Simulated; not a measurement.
Single-point calculation, with input and output: Sr

- system: Sr (I4/mmm, 1 atom in the cell)
- method: DFT r2SCAN, scalar-relativistic, plane waves, PAW, no spin polarisation

The structure derives from an entry of the Crystallography Open Database. It belongs to a series of runs on one base structure; here: strain -0.015 along x and y, -0.030 along z, atoms carried along. Figures and captions count atoms from 1; the log counts them from 0 in places.

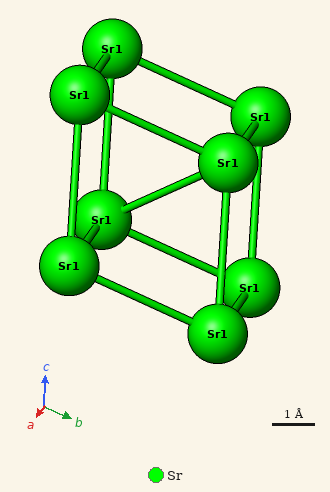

*The input geometry (ball-and-stick view of the cell of the calculation, seen slightly off an axis; atoms are numbered from 1 in the order of the input). An atom can appear more than once, as a periodic image.*

Near neighbours in the periodic cell (some may lie outside the picture): Sr has 8 Sr at 4.12 Å.

**Key numbers**

- outcome: converged
- space group (tolerance 0.01 Å): I4/mmm (139)
- electrons treated: 10
- free energy: −3555.1079 eV
- Fermi energy: 5.271 eV
- gap on the k-point mesh: none (metallic)
- pressure: 0.46 GPa
- largest force (length of the vector): under 0.001 eV/Å
- hardware: 1 thread of Arm Neoverse V1, 24 GiB of memory available, shared host
- wall time: 24 s
- peak memory: 0.54 GiB

**The input**
```yaml
crystal:
  lattice:
    - [-2.388625, 2.388625, 2.35225]
    - [2.388625, -2.388625, 2.35225]
    - [2.388625, 2.388625, -2.35225]
  atoms:
    - { symbol: Sr, position: [0.0, 0.0, 0.0] }
basis:
  ecutwfc: 500
kpoints:
  mp_grid: { grid: [14, 14, 14] }
hamiltonian:
  xc: r2scan
scf:
  occupations: { method: gaussian, width: 0.15 }
output:
  forces: true
  stress: true
  eigenvalues: true
  write_density: true
  write_potential: true
  elf: true
  volumetric_format: npy
```

Launch command:
```bash
dft run input.yaml --threads 1 --pin off --max-ram 2560MiB --backend cpu --events-out ev --progress --plain --runs-dir out
```

**The program's output**
```
Engine: dft, aarch64-unknown-linux-gnu
Pseudopotentials: kind: paw
Pseudopotential: Sr, paw, valence charge 10, recommended cutoff 500 eV (meta_gga), Sr.paw
Functional definition: r2SCAN
  parameter k0 = 0.174
  parameter k1 = 0.065
  parameter a1 = 4.9479
  exchange = r2scan_x(k0 = k0, k1 = k1, a1 = a1)
  correlation = r2scan_c
Crystal: 1 atoms, lattice volume = 53.683 Å³
Basis set: ecut = 500 eV, 1393 PW (Γ), exchange–correlation on 128×128×128 points (64 copies of the dense FFT grid, shifted against one another)
Bands: 9, of which v1, the nominal top of the filled ones, is band 5 counted from 1 (4 counted from 0)
Symmetry: 16 space group operations
Space group: I4/mmm (ITA 139), of the structure as read, at distance tolerance 3.8e-5 Å
k-points: 244 of 2744
Non-local potential: Sr, projectors of the file, l = 0: 3, l = 1: 2, l = 2: 2
PAW form: soft (Blöchl's): semilocal exchange-correlation on the pseudo side does not see the compensation charge
PAW frozen core: Sr, regenerated for the run's functional (the file was generated under x = pbe(κ = 0.804, μ = 0.2195149727645171), c = pbe(β = 0.06672455060314922))
PAW one-centre angular grid: Sr, 302 points (default); XC on 160 Gauss nodes
Initial density: superposition of atomic densities (neutral atoms: chi_scale 0, normalization atom), corrected by the library's trained network
Initial wavefunctions: pseudopotential atomic-orbital guess
Functional: x = r2scan, c = r2scan; τ floored in thin density (d = 2e-4 eV/Å³)
SCF iter   1: F=—  HF=-3555.079989 eV  |F-HF|=—  |Δ(HF+E_count)|=         —  Δρ=2.34e-3  dr2=3.21e-3  dr2_τ=2.13e-3  ethr=1.77e-3  ⟨swp⟩=6.4  Hψ=19799  notcnv=0
preconditioner: auto → Kerker (q_TF=auto, 2.062 Å⁻¹)  [metal: Δε(μ)=0.004 eV  Ē_g=3.917 eV  σ=0.150 eV  W_gap=0.01  n_scr=12 (ndim 8)  ℏωp=7.2 eV  f_vac=0.000  D(μ)=1.30/eV (n_scr^D=12)]
SCF iter   2: F=—  HF=-3555.107104 eV  |F-HF|=—  |Δ(HF+E_count)|=   2.71e-2  Δρ=1.84e-3  dr2=1.80e-3  dr2_τ=7.74e-5  ethr=3.21e-5  ⟨swp⟩=2.0  Hψ=6343  notcnv=0
SCF iter   3: F=—  HF=-3555.107782 eV  |F-HF|=—  |Δ(HF+E_count)|=   6.78e-4  Δρ=4.47e-4  dr2=1.78e-4  dr2_τ=5.07e-5  ethr=1.80e-5  ⟨swp⟩=2.9  Hψ=3306  notcnv=0
SCF iter   4: F=—  HF=-3555.107855 eV  |F-HF|=—  |Δ(HF+E_count)|=   7.37e-5  Δρ=2.18e-4  dr2=1.70e-5  dr2_τ=1.95e-6  ethr=1.78e-6  ⟨swp⟩=2.6  Hψ=3608  notcnv=0
SCF iter   5: F=—  HF=-3555.107856 eV  |F-HF|=—  |Δ(HF+E_count)|=   2.87e-7  Δρ=3.76e-5  dr2=4.60e-7  dr2_τ=4.69e-8  ethr=1.70e-7  ⟨swp⟩=2.3  Hψ=3189  notcnv=0
SCF iter   6: F=-3555.107856 eV  HF=-3555.107856 eV  |F-HF|=1.17e-7  |Δ(HF+E_count)|=   1.07e-7  Δρ=1.83e-5  dr2=8.63e-8  dr2_τ=2.67e-8  ethr=1.00e-9  ⟨swp⟩=12.3  Hψ=18733  notcnv=0
SCF 1 converged in 6 iterations: F = -3555.107856 eV  dr2 = 8.63e-8
  greatest PAW one-centre occupation: 0.989 electrons in one spin orbital (limit 2), on the Sr atom at site 0 (counted from 0), in its partial waves of l = 0
SCF converged after 6 iterations
Free energy (F): -3555.107856 eV
Harris-Foulkes:  -3555.107856 eV  (|F-HF|=1.17e-7)
Internal energy: -3555.092814 eV  (E = F + TS)
E sigma→0 (E₀):  -3555.100335 eV
Entropy (-TS):   -0.015042 eV (-15.042 meV/atom)
Fermi energy:    5.270680 eV
--- Per-component energies (eV) ---
  E_band       = -141.080969
  E_kinetic    = 242.188761
  E_local      = -763.321652  (includes V_loc(G=0)·N_el)
  E_nonlocal   = 202.059210
  E_hartree    = 192.346333
  E_xc         = -161.222352
  E_vxc        = -174.351669  (∫ρ·V_xc dr)
  E_paw        = -2715.715816  (= ΣΔE_a)
  E_vpaw       = -41.671081  (= ΣTr[D̂ρ^β])
  E_aug_tail   = -0.000001  (compensation charges beyond the density's cutoff)
  E_vtau       = 9.320189  (kinetic-family band-sum trace: ∫τ·v_τ [+ j·A + Jᵃ·Aᵃ] dr)
  E_ewald      = -551.281263
  E_core_change = -0.146037  (= ΣΔE_core)
  E_smearing   = -0.015042  (= −TS)
  E_closure    = 0.000000  (closes the sum)
  Σ components = -3555.107856   (vs F -3555.107856, Δ=0.00e0)
--- Forces (eV/Å), atoms counted from 1 ---
  atom   1  Sr     0.00000000     0.00000000     0.00000000
  max |Σ_I F_I| component: 3.08e-33 eV/Å
--- Stress (GPa, compression-positive) ---
        0.452288       0.000000       0.000000
        0.000000       0.452288      -0.000000
       -0.000000      -0.000000       0.487758
  P = ⅓ Tr σ = 0.4641 GPa (4.641 kbar)
--- Band table (eV; the first three rows and the last of 244) ---
  k-point 0: bands = ["-32.6229", "-13.8794", "-13.8774", "-13.8774", "1.3918", "8.0013", "8.0974", "8.0974", "9.3708"]
  k-point 1: bands = ["-32.6220", "-13.8890", "-13.8829", "-13.8774", "1.4847", "7.9380", "8.0087", "8.1864", "9.2297"]
  k-point 2: bands = ["-32.6194", "-13.9213", "-13.8929", "-13.8772", "1.7568", "7.6685", "7.7823", "8.4507", "9.0499"]
  k-point 243: bands = ["-32.5904", "-14.0378", "-14.0378", "-14.0329", "5.1092", "5.1463", "9.1458", "9.1458", "9.3767"]
```

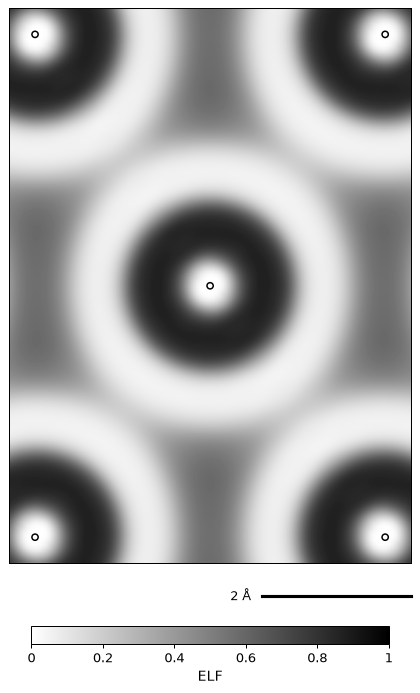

*ELF on the (11̄0) plane of the conventional cell. Circles mark the nuclei in the plane (Sr).*

Atoms in the plane: Sr. Sr–Sr (4.12 Å): the ELF is about 0.20 at the midpoint; no localised pair between them. The ELF has a maximum of about 0.60 in the space between the atoms. The strong features right at Sr lie inside the PAW spheres (semicore, d or f shells) and say nothing about bonding. In a PAW calculation such maps are meaningful between the atoms, not at the nuclei.

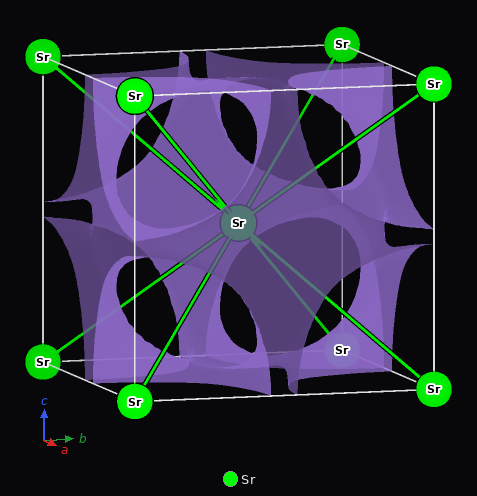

*Isosurface of the electron localisation function at 0.55 (purple), seen slightly off an axis. Only the valence region is drawn (cores and ρ < 0.01 e/Å³ removed). Sticks mark near contacts. The outline is the cell set on symmetry axes.*

The ELF exceeds this value in one network that runs through the whole crystal, counted in one cell of 2 atoms. Along the contacts the grid gives the following. Sr–Sr (4.12 Å): the ELF is about 0.20 at the midpoint (no localised pair between them).
